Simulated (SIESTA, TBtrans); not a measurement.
# Green-function transport: point contact of two Rh(111) tips, apexes (Rh and Rh) 2.71 Å apart as built, 3 x 3 cell (relaxed at zero bias, lead layers held), part 2 of 3

The experiment to be met: low-temperature conductance histograms of Rh, Pd, Ir and Pt show a single peak, centred between 1.5 and 2.5 G0, taken as a one-atom contact (Quantum properties of atomic-sized conductors (review, 2002), arXiv cond-mat/0208239). Aim: how much does the transmission of point contact of two Rh(111) tips, apexes (Rh and Rh) 2.71 Å apart as built, 3 x 3 cell (relaxed at zero bias, lead layers held) hang on the level of theory, and what does each level cost? The current runs along the third cell vector; the first and last atoms are layers of the leads.

SIESTA 5.4.2 and TBtrans 5.4.2; PBE, numerical atomic orbitals (SZP), PseudoDojo norm-conserving files converted to PSML; other levels are named step by step (the session's first sound run).

So far. Step 2 (Relaxing the channel): The path lists 7 of the run's 8 geometries; the energy of the last one is missing from the table. From the first geometry to the last the energy changes by -0.434 eV. Step 3 (One principal layer of the lead): SIESTA lists orbital radii in bohr. The longest on the lead's atoms, 7.30 bohr, is 3.86 Å, so two such orbitals overlap up to 7.72 Å; the nearest atoms of layers two apart are 8.98 Å apart.

**4. The junction at zero bias, case PBE, SZP, periodic**

This step: PBE, numerical atomic orbitals (SZP), PseudoDojo norm-conserving files converted to PSML; periodic run of the junction (SIESTA 5.4.2).

System of this step: point contact of two Rh(111) tips, apexes (Rh and Rh) 2.71 Å apart as built, 3 x 3 cell as built, then relaxed. The cell holds 71 atoms: 71 Rh. Its edges and angles: a = 8.125 Å, b = 8.125 Å, c = 24.601 Å, α = 90.0°, β = 90.0°, γ = 60.0°. Regions: left electrode layer, 27 atoms (27 Rh); scattering region, 17 atoms (17 Rh); right electrode layer, 27 atoms (27 Rh). The structure's axis is c.

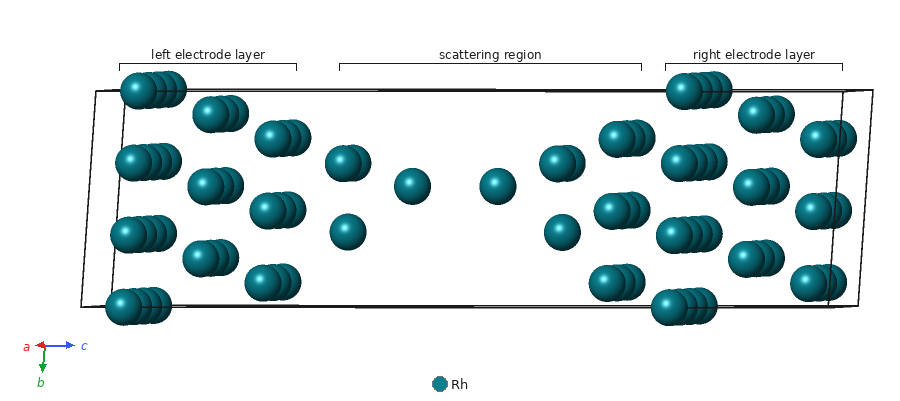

The cell of this step (rhodium blue). Some periodic images of atoms are drawn too.

The junction runs as a periodic cell, and its Hamiltonian is saved for the transmission.

File DEV.fdf:

```
SystemLabel DEV
NumberOfAtoms 71
NumberOfSpecies 1
%block ChemicalSpeciesLabel
  1 45 Rh
%endblock ChemicalSpeciesLabel
LatticeConstant 1.0 Ang
%block LatticeVectors
  8.124657 0.000000 0.000000
  4.062328 7.036159 0.000000
  0.000000 0.000000 24.601390
%endblock LatticeVectors
AtomicCoordinatesFormat Ang
%block AtomicCoordinatesAndAtomicSpecies
  0.000000 0.000000 1.105626 1
  1.354109 2.345386 1.105626 1
  2.708219 4.690773 1.105626 1
  2.708219 0.000000 1.105626 1
  4.062328 2.345386 1.105626 1
  5.416438 4.690773 1.105626 1
  5.416438 0.000000 1.105626 1
  6.770547 2.345386 1.105626 1
  8.124657 4.690773 1.105626 1
  1.354109 0.781795 3.316877 1
  2.708219 3.127182 3.316877 1
  4.062328 5.472568 3.316877 1
  4.062328 0.781795 3.316877 1
  5.416438 3.127182 3.316877 1
  6.770547 5.472568 3.316877 1
  6.770547 0.781795 3.316877 1
  8.124657 3.127182 3.316877 1
  9.478766 5.472568 3.316877 1
  2.708219 1.563591 5.528129 1
  4.062328 3.908977 5.528129 1
  5.416438 6.254364 5.528129 1
  5.416438 1.563591 5.528129 1
  6.770547 3.908977 5.528129 1
  8.124657 6.254364 5.528129 1
  8.124657 1.563591 5.528129 1
  9.478766 3.908977 5.528129 1
  10.832876 6.254364 5.528129 1
  5.416492 4.622936 7.673977 1
  4.121186 2.379368 7.674192 1
  6.711826 2.379351 7.673978 1
  5.415982 3.126919 9.796205 1
  5.416027 3.126945 12.608788 1
  5.416556 4.627454 14.730978 1
  4.117524 2.377254 14.730675 1
  6.715771 2.377148 14.730977 1
  2.708219 1.563591 16.862010 1
  4.062328 3.908977 16.862010 1
  5.416438 6.254364 16.862010 1
  5.416438 1.563591 16.862010 1
  6.770547 3.908977 16.862010 1
  8.124657 6.254364 16.862010 1
  8.124657 1.563591 16.862010 1
  9.478766 3.908977 16.862010 1
  10.832876 6.254364 16.862010 1
  0.000000 0.000000 19.073261 1
  1.354109 2.345386 19.073261 1
  2.708219 4.690773 19.073261 1
  2.708219 0.000000 19.073261 1
  4.062328 2.345386 19.073261 1
  5.416438 4.690773 19.073261 1
  5.416438 0.000000 19.073261 1
  6.770547 2.345386 19.073261 1
  8.124657 4.690773 19.073261 1
  1.354109 0.781795 21.284513 1
  2.708219 3.127182 21.284513 1
  4.062328 5.472568 21.284513 1
  4.062328 0.781795 21.284513 1
  5.416438 3.127182 21.284513 1
  6.770547 5.472568 21.284513 1
  6.770547 0.781795 21.284513 1
  8.124657 3.127182 21.284513 1
  9.478766 5.472568 21.284513 1
  2.708219 1.563591 23.495764 1
  4.062328 3.908977 23.495764 1
  5.416438 6.254364 23.495764 1
  5.416438 1.563591 23.495764 1
  6.770547 3.908977 23.495764 1
  8.124657 6.254364 23.495764 1
  8.124657 1.563591 23.495764 1
  9.478766 3.908977 23.495764 1
  10.832876 6.254364 23.495764 1
%endblock AtomicCoordinatesAndAtomicSpecies
XC.Functional GGA
XC.Authors PBE
PAO.BasisSize SZP
PAO.EnergyShift 0.01 Ry
PAO.SplitNorm 0.15
Mesh.Cutoff 250 Ry
ElectronicTemperature 300 K
Spin non-polarized
MaxSCFIterations 200
SCF.MustConverge true
SCF.DM.Tolerance 0.0001
SCF.H.Tolerance 0.001 eV
SCF.Mixer.Method Pulay
SCF.Mixer.Weight 0.05
SCF.Mixer.History 10
WriteMullikenPop 1
%block kgrid.MonkhorstPack
  3 0 0 0.0
  0 3 0 0.0
  0 0 1 0.0
%endblock kgrid.MonkhorstPack
%block TS.Elecs
  Left
  Right
%endblock TS.Elecs
%block TS.Elec.Left
  HS ELEC.TSHS
  chemical-potential Left
  semi-inf-direction -A3
  electrode-position 1
  bulk false
  Eta 0.0001 eV
  Out-of-core true
  tbt.Out-of-core false
%endblock TS.Elec.Left
%block TS.Elec.Right
  HS ELEC.TSHS
  chemical-potential Right
  semi-inf-direction +A3
  electrode-position end -1
  bulk false
  Eta 0.0001 eV
  Out-of-core true
  tbt.Out-of-core false
%endblock TS.Elec.Right
%block TS.ChemPots
  Left
  Right
%endblock TS.ChemPots
%block TS.ChemPot.Left
  mu V/2
  contour.eq
    begin
      C-Left
      T-Left
    end
%endblock TS.ChemPot.Left
%block TS.Contour.C-Left
  part circle
  from -100.0 eV + V/2 to -10 kT + V/2
  points 40
  method g-legendre
%endblock TS.Contour.C-Left
%block TS.Contour.T-Left
  part tail
  from prev to inf
  points 10
  method g-fermi
%endblock TS.Contour.T-Left
%block TS.ChemPot.Right
  mu -V/2
  contour.eq
    begin
      C-Right
      T-Right
    end
%endblock TS.ChemPot.Right
%block TS.Contour.C-Right
  part circle
  from -100.0 eV - V/2 to -10 kT - V/2
  points 40
  method g-legendre
%endblock TS.Contour.C-Right
%block TS.Contour.T-Right
  part tail
  from prev to inf
  points 10
  method g-fermi
%endblock TS.Contour.T-Right
TS.Elecs.Neglect.Principal true
TS.Contours.Eq.Pole 2.5 eV
%block TS.Contours.nEq
  neq
%endblock TS.Contours.nEq
%block TS.Contour.nEq.neq
  part line
  from -|V|/2 - 5 kT to |V|/2 + 5 kT
  delta 0.02 eV
  method mid-rule
%endblock TS.Contour.nEq.neq
SaveElectrostaticPotential true
DM.UseSaveDM true
SolutionMethod diagon
TS.HS.Save true
```

The run is started by

```
> OMP_NUM_THREADS=1 mpirun -n 8 siesta DEV.fdf > periodic.scf0.out
```

What it wrote:

```text
[set-up: chosen lines alone; mixer, timer, moment and ruler lines and repeats of a warning are left out throughout]
                           *  WELCOME TO SIESTA  *
reinit: Reading from file DEV.fdf
reinit: System Label: DEV
Semicore shell(s) with  8 electrons included in the valence for Rh
# WARNING: This information might be incomplete!
siesta: System type = bulk
initatomlists: Number of atoms, orbitals, and projectors:     71   923  1278
redata: Spin configuration                          = none
redata: Mesh Cutoff                                 =   250.0000 Ry
redata: Max. number of SCF Iter                     =      200
Total number of electrons:  1207.000000
siesta: k-grid: Number of k-points = 5
Attempting to read DM from file... Failed...
InitMesh: MESH = 72 x 72 x 240 = 1244160
InitMesh: Mesh cutoff (required, used) =   250.000   263.030 Ry
[...]
iscf     Eharris(eV)        E_KS(eV)     FreeEng(eV)     dDmax    Ef(eV) dHmax(eV)
   scf:    1  -224410.894437  -225867.926730  -225868.104101  0.542917 -0.916718 66.693516
   scf:    2  -169375.565239  -209272.821733  -209272.959785  1.764362 -1.715130418.045335
   scf:    3  -224187.350634  -226257.339425  -226257.564699  1.592883 -1.393399 39.741461
   scf:    4  -225908.492964  -226271.381510  -226271.624074  0.125754 -1.421189 39.431712
   scf:    5  -226379.749897  -226389.382532  -226389.609119  0.160848 -1.557783 19.713849
   scf:    6  -226454.613387  -226454.087114  -226454.318395  0.239690 -2.382194 14.582839
   scf:    7  -226478.139161  -226473.086911  -226473.321978  0.219223 -2.627515  7.500455
   scf:    8  -226496.395011  -226488.424200  -226488.658691  0.100086 -3.318024  2.733451
   scf:    9  -226485.435018  -226488.295470  -226488.534213  0.059332 -3.402900  5.142692
   scf:   10  -226487.243187  -226489.034987  -226489.277786  0.088125 -3.527257  6.325504
   scf:   11  -226495.390664  -226493.566919  -226493.814200  0.088594 -3.570974  1.639840
   scf:   12  -226495.398566  -226494.736570  -226494.993685  0.040274 -3.592671  0.794947
   scf:   13  -226494.852421  -226494.847667  -226495.108112  0.018638 -3.617521  0.804041
   scf:   14  -226494.877487  -226494.891733  -226495.154265  0.007729 -3.615234  0.190870
   scf:   15  -226494.897176  -226494.895260  -226495.157928  0.001667 -3.615861  0.113423
   scf:   16  -226494.899333  -226494.897461  -226495.160640  0.001243 -3.615357  0.118421
   scf:   17  -226494.899028  -226494.898404  -226495.161801  0.000797 -3.614341  0.119614
   scf:   18  -226494.903547  -226494.901426  -226495.165991  0.003812 -3.612744  0.045078
   scf:   19  -226494.901751  -226494.901860  -226495.167374  0.002771 -3.610896  0.041926
   scf:   20  -226494.901583  -226494.901743  -226495.167442  0.000548 -3.610365  0.037470
   scf:   21  -226494.901820  -226494.901797  -226495.167526  0.000275 -3.610286  0.032617
   scf:   22  -226494.901828  -226494.901850  -226495.167569  0.000260 -3.610368  0.026688
   scf:   23  -226494.901985  -226494.901935  -226495.167756  0.000781 -3.609839  0.012522
   scf:   24  -226494.901844  -226494.901902  -226495.167825  0.000546 -3.609384  0.010358
   scf:   25  -226494.901990  -226494.901951  -226495.167855  0.000247 -3.609107  0.003837
   scf:   26  -226494.901919  -226494.901936  -226495.167860  0.000082 -3.608975  0.003298
   scf:   27  -226494.902000  -226494.901970  -226495.167867  0.000064 -3.608863  0.005343
   scf:   28  -226494.901987  -226494.901979  -226495.167870  0.000039 -3.608824  0.003659
   scf:   29  -226494.901989  -226494.901984  -226495.167872  0.000049 -3.608811  0.003571
   scf:   30  -226494.901989  -226494.901987  -226495.167873  0.000037 -3.608807  0.002653
   scf:   31  -226494.901968  -226494.901977  -226495.167874  0.000026 -3.608792  0.001400
   scf:   32  -226494.901940  -226494.901959  -226495.167875  0.000069 -3.608788  0.001190
   scf:   33  -226494.901938  -226494.901949  -226495.167876  0.000036 -3.608776  0.000774
SCF Convergence by DM+H criterion
max |DM_out - DM_in|         :     0.0000356624
max |H_out - H_in|      (eV) :     0.0007735829
SCF cycle converged after 33 iterations
[...]
siesta: E_KS(eV) =          -226494.9019
[...]
Max    0.700303    constrained
[...]
siesta: Final energy (eV):
siesta:  Band Struct. =  -37120.486166
siesta:       Kinetic =   74963.091458
siesta:       Hartree =  393157.062504
siesta:         Edftu =       0.000000
siesta:       Eso     =       0.000000
siesta:    Ext. field =       0.000000
siesta:         Exch. =  -34333.470953
siesta:         Corr. =   -2170.227594
siesta:     Bulk bias =       0.000000
siesta:   Exch.-corr. =  -36503.698547
siesta:  Ion-electron = -868145.413908
siesta:       Ion-ion =  210034.056544
siesta:       Ekinion =       0.000000
siesta: D3 dispersion =       0.000000
siesta:         Total = -226494.901949
siesta:         Fermi =      -3.608776
[...]
WARNING: BASIS_ENTHALPY and BASIS_HARRIS_ENTHALPY files are deprecated. They will be removed in future releases.
[...]
dhscf: Vacuum level (max, mean) =    1.137748    0.978194 eV
[...]
Job completed
Job completed
```

Wall time 2.2 min (8 MPI ranks of Arm Neoverse V2, shared host); peak memory 2 GiB.

Numbers from this step:

```
free energy  : -226495.1679 eV
Fermi energy : -3.609 eV
orbitals     : 923
```

This run is periodic; the leads' self-energies come in only at the next step. The largest force on an atom between the electrode layers is 0.70 eV/Å; atoms there that the relaxation held count too.

**5. Transmission at zero bias, case PBE, SZP, periodic**

This step: PBE, numerical atomic orbitals (SZP), PseudoDojo norm-conserving files converted to PSML; Hamiltonian of the periodic cell between leads' self-energies (TBtrans 5.4.2).

With the Hamiltonian fixed, the transmission follows on an energy grid along the real axis; no further self-consistency is needed.

File TBT.fdf:

```
TS.Voltage 0 eV
TBT.HS DEV.TSHS
%block TBT.k
  4 0 0 0.0
  0 4 0 0.0
  0 0 1 0.0
%endblock TBT.k
%block TBT.Contour.line
  from -0.62 eV to 0.62 eV
  delta 0.04 eV
  method mid-rule
%endblock TBT.Contour.line
TBT.T.Bulk true
TBT.DOS.Gf true
TBT.T.Eig 5
TBT.Elecs.Eta 0.0001 eV
%include DEV.fdf
```

The run is started by

```
> OMP_NUM_THREADS=1 mpirun -n 8 tbtrans TBT.fdf > periodic.tbt0.out
```

What it wrote:

```text
[set-up: chosen lines alone; mixer, timer, moment and ruler lines and repeats of a warning are left out throughout]
                           *  WELCOME TO TBtrans  *
reinit: Reading from file TBT.fdf
reinit: System Label: DEV
tbt: Number of transport k-points = 10
tbt: Electronic temperature (reference)             =  300.0000 K
tbt: No applied bias
tbt:           >> Electrodes <<
tbt: >> Left
tbt:   Chemical shift                               =    0.000000 eV
tbt:   Electronic temperature                       =  300.000000 K
tbt:   Electrode self-energy imaginary Eta          =  0.1000E-03 eV
tbt: >> Right
tbt:   Chemical shift                               =    0.000000 eV
tbt:   Electronic temperature                       =  300.000000 K
tbt:   Electrode self-energy imaginary Eta          =  0.1000E-03 eV
ts:              >> TBtrans contour <<
 Left principal cell is perfect!
 Right principal cell is perfect!
Region (17): [A]-device
  [ 28 -- 44 ]
  [ 1 -- 27 ]
  [ 28 -- 32 ]
  [ 45 -- 71 ]
  [ 32 -- 44 ]
Region (2): [TRI] device region
tbt: [memory] sum of electrode and sparse: 34.147 MB
tbt: Estimated file size of DEV.TBT.nc: 1.111 MB
[...]
Currents (ensure entire Fermi function window):
Left -> Right, V [V] / I [A]:  0.00000     V /  0.00000     A
Left -> Right, V [V] / P [W]:  0.00000     V /  0.00000     W
```

It took 2.6 min on 8 MPI ranks; peak memory 0.86 GiB.

Numbers from this step:

| Property | Result |
| --- | --- |
| transmission at the Fermi level | 1.833 |
| open channels of the lead | 15.37 |
| conductance | 1.893 G₀ |

One spin. Table of transmission by energy, zero at the Fermi level:

```
energy (eV)  transmission
     -0.600          1.50
     -0.520          2.31
     -0.440          2.97
     -0.400          2.93
     -0.320          2.72
     -0.240          2.60
     -0.120          1.92
     -0.040          1.88
      0.000          1.83
      0.040          1.89
      0.120          2.36
      0.240          2.58
      0.320          2.34
      0.400          2.24
      0.520          2.53
      0.600          1.46
```

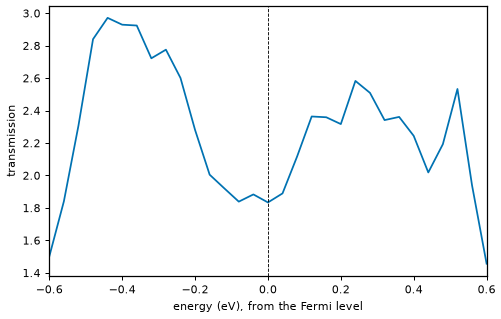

Transmission against energy.

At the mean Fermi level; k in fractions of b1, b2. Transmission by k:

```csv
k1,k2,weight,t
-0.25,-9.33e-18,0.125,2.178
0,0,0.0625,1.56
0.5,1.87e-17,0.0625,2.199
-0.25,0.25,0.125,1.354
0,0.25,0.125,2.178
0.25,0.25,0.125,2.181
0.5,0.25,0.125,1.354
-0.25,0.5,0.125,1.354
0,0.5,0.0625,2.199
0.5,0.5,0.0625,2.178
```

One spin. Open channels of the lead against energy, zero at the Fermi level:

```csv
energy (eV),open channels of the lead
-0.600,13.5
-0.520,15.7
-0.400,17.6
-0.320,17.6
-0.240,16.9
-0.120,16.1
-0.040,16.5
0.000,15.4
0.040,14.6
0.120,17.6
0.240,18.3
0.320,18.0
0.400,18.7
0.520,16.5
0.600,12.0
```

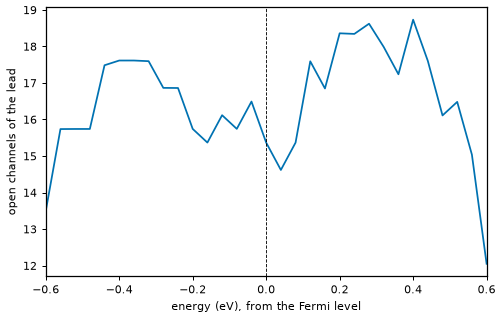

Open channels of the lead, plotted against energy.

The eigenchannel transmission by energy, zero at the Fermi level:

```csv
energy (eV),channel 1,channel 2,channel 3,channel 4,channel 5
-0.600,0.766,0.369,0.233,0.115,0.0126
-0.480,0.944,0.810,0.638,0.402,0.0409
-0.400,0.973,0.819,0.692,0.391,0.0455
-0.280,0.961,0.858,0.665,0.237,0.0398
-0.160,0.899,0.569,0.397,0.101,0.0267
-0.040,0.898,0.478,0.457,0.0347,0.0106
0.000,0.873,0.534,0.389,0.0284,0.00582
0.040,0.925,0.627,0.308,0.0215,0.00491
0.160,0.986,0.865,0.489,0.0119,0.00381
0.280,0.981,0.860,0.653,0.00898,0.00351
0.400,0.988,0.837,0.407,0.00712,0.00334
0.480,0.948,0.666,0.569,0.00498,0.00223
0.600,0.907,0.349,0.198,0.00150,6.8e-4
```

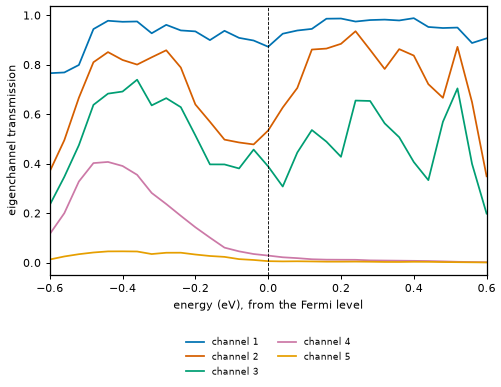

Eigenchannel transmission, plotted against energy.

The conductance is 1.89 G0. The largest eigenchannels at the Fermi level pass 0.87, 0.53, 0.39 and 0.028 (means over the transverse mesh). By hand: With G0 = 2e²/h = 77.48 µS, G = 1.89 × 77.48 µS = 147 µS, a resistance of 6.82 kΩ a cell.

**6. Self-consistent junction, 0 V, case basis SZ**

This step: PBE, numerical atomic orbitals (SZ), PseudoDojo norm-conserving files converted to PSML; periodic run of the junction (SIESTA 5.4.2).

Changed here: basis SZ. A smaller basis is cheaper as a rule and a larger one more complete; the conductance shows what that is worth. The electrode was run again at this level first.

Changes to DEV.fdf since step 4:

```diff
@@ -88,3 +88,3 @@
 XC.Authors PBE
-PAO.BasisSize SZP
+PAO.BasisSize SZ
 PAO.EnergyShift 0.01 Ry
```

The run is started by

```
> OMP_NUM_THREADS=1 mpirun -n 8 siesta DEV.fdf > sz.scf0.out
```

What it wrote:

```text
[...]
initatomlists: Number of atoms, orbitals, and projectors:     71   710  1278
siesta: k-grid: Number of k-points = 5
Attempting to read DM from file... Failed...
InitMesh: MESH = 72 x 72 x 240 = 1244160
[...]
iscf     Eharris(eV)        E_KS(eV)     FreeEng(eV)     dDmax    Ef(eV) dHmax(eV)
[...]
scf:   33  -226341.371087  -226341.371094  -226341.643197  0.000050 -1.764153  0.002367
   scf:   34  -226341.371064  -226341.371079  -226341.643198  0.000088 -1.764081  0.001787
   scf:   35  -226341.371055  -226341.371067  -226341.643199  0.000066 -1.764009  0.001014
   scf:   36  -226341.371064  -226341.371066  -226341.643199  0.000081 -1.763942  0.000950
[...]
SCF Convergence by DM+H criterion
max |DM_out - DM_in|         :     0.0000811568
max |H_out - H_in|      (eV) :     0.0009496065
SCF cycle converged after 36 iterations
siesta:         Total = -226341.371066
siesta:         Fermi =      -1.763942
dhscf: Vacuum level (max, mean) =    0.706093    0.657912 eV
Job completed
```

The job ended after 76 s (8 MPI ranks; peak memory 1.6 GiB).

**7. T(E) at 0 V, case basis SZ**

This step: PBE, numerical atomic orbitals (SZ), PseudoDojo norm-conserving files converted to PSML; Hamiltonian of the periodic cell between leads' self-energies (TBtrans 5.4.2).

TBT.fdf is that of step 5.

The run is started by

```
> OMP_NUM_THREADS=1 mpirun -n 8 tbtrans TBT.fdf > sz.tbt0.out
```

What it wrote:

```text
[set-up: chosen lines alone; mixer, timer, moment and ruler lines and repeats of a warning are left out throughout]
                           *  WELCOME TO TBtrans  *
reinit: Reading from file TBT.fdf
reinit: System Label: DEV
tbt: Number of transport k-points = 10
tbt: Electronic temperature (reference)             =  300.0000 K
tbt: No applied bias
tbt:           >> Electrodes <<
tbt: >> Left
tbt:   Chemical shift                               =    0.000000 eV
tbt:   Electronic temperature                       =  300.000000 K
[...]
tbt:   Electronic temperature                       =  300.000000 K
tbt:   Electrode self-energy imaginary Eta          =  0.1000E-03 eV
ts:              >> TBtrans contour <<
 Left principal cell is perfect!
 Right principal cell is perfect!
Region (17): [A]-device
  [ 28 -- 44 ]
  [ 1 -- 27 ]
  [ 28 -- 32 ]
  [ 45 -- 71 ]
  [ 32 -- 44 ]
Region (2): [TRI] device region
tbt: [memory] sum of electrode and sparse: 16.448 MB
tbt: Estimated file size of DEV.TBT.nc: 878.695 kB
[...]
Currents (ensure entire Fermi function window):
Left -> Right, V [V] / I [A]:  0.00000     V /  0.00000     A
Left -> Right, V [V] / P [W]:  0.00000     V /  0.00000     W
```

It took 73 s on 8 MPI ranks; peak memory 0.58 GiB.

One spin. Transmission against energy, zero at the Fermi level:

```
energy (eV)  transmission
     -0.600          1.78
     -0.480          2.71
     -0.400          2.94
     -0.320          2.87
     -0.200          2.03
     -0.080          1.57
      0.000          1.73
      0.080          2.19
      0.200          2.60
      0.240          2.63
      0.320          2.49
      0.480          1.71
      0.600          1.14
```

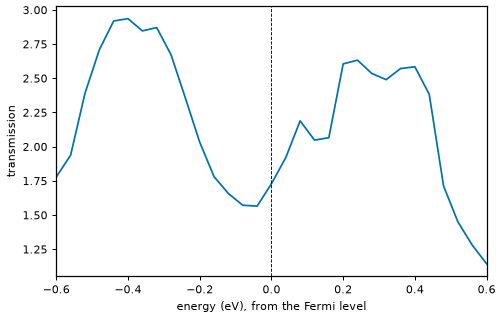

Transmission, plotted against energy.

The conductance is 1.76 G0, 6.9 % under that of the case PBE, SZP, periodic. The largest eigenchannels at the Fermi level pass 0.99, 0.57, 0.13 and 0.021 (means over the transverse mesh).

(Part 2 of 3 ends here.)

[Logs are printed without paths, hosts, clocks, repeated set-up lines and the standing remarks that a program may print on its own settings, such as how far it seeks lower states.]

[Hosts, paths, dates, database ids (printed as entryN), source tags and the programs' standing remarks are cut or masked in the printed files.]

[The hand estimate by Mott's formula is printed only where it lies within 25 % of the full integral.]
